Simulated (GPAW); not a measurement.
# Absorption coefficient of RbCl

RbCl (space group Fm3̄m, No. 225), with a = 6.548 Å. GPAW computed the response with PBE, with local fields in the random-phase approximation (RPA), on a mesh of 14 × 14 × 14 k-points, with Lorentzian lines of 0.20 eV full width, widened afterwards by a Gaussian of 0.36 eV to dampen the ripples of the k-mesh. The curve follows from the dielectric function.

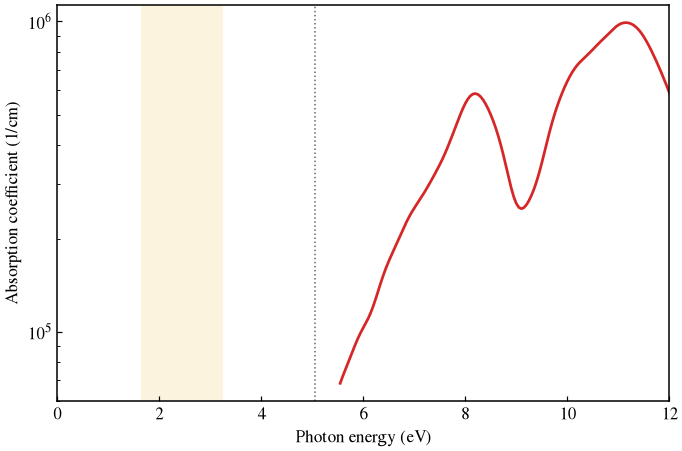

The dotted line marks the smallest vertical gap on the mesh, 5.05 eV. The absorption curve is drawn from 5.5 eV on, since nearer the gap the width of the lines shapes it. At 6.5 eV the coefficient is 170000 per cm, so the intensity falls to 1/e within 59.2 nm. Visible light is shaded. All of it lies below the calculated gap, so a perfect crystal would be colourless at this level.

Weak waves in the curves can still stem from the k-mesh. The attraction between electron and hole is left out; with a gap this wide it binds excitons that shape the first part of a measured spectrum. Since PBE tends to underestimate gaps, a measured spectrum probably starts at higher energy, and what the run absorbs below the true gap is an error of the functional.

Wall times in the study that this comes from, which may hold more runs than are used here (GPAW, PBE, RbCl, 2 atoms, cutoff 450 eV), all on 1 thread of AMD EPYC 9R45 (Zen 5), shared host:

| run | k-mesh | local-field cutoff | wall time |
| --- | --- | --- | --- |
| SCF | 6×6×6 | – | 4.1 s |
| states at fixed density | 14×14×14 | – | 91 s |
| dielectric function | 14×14×14 | 60 eV | 15 s |

Each time is that of one step. Some steps read the files of earlier runs, which need not all be listed here.
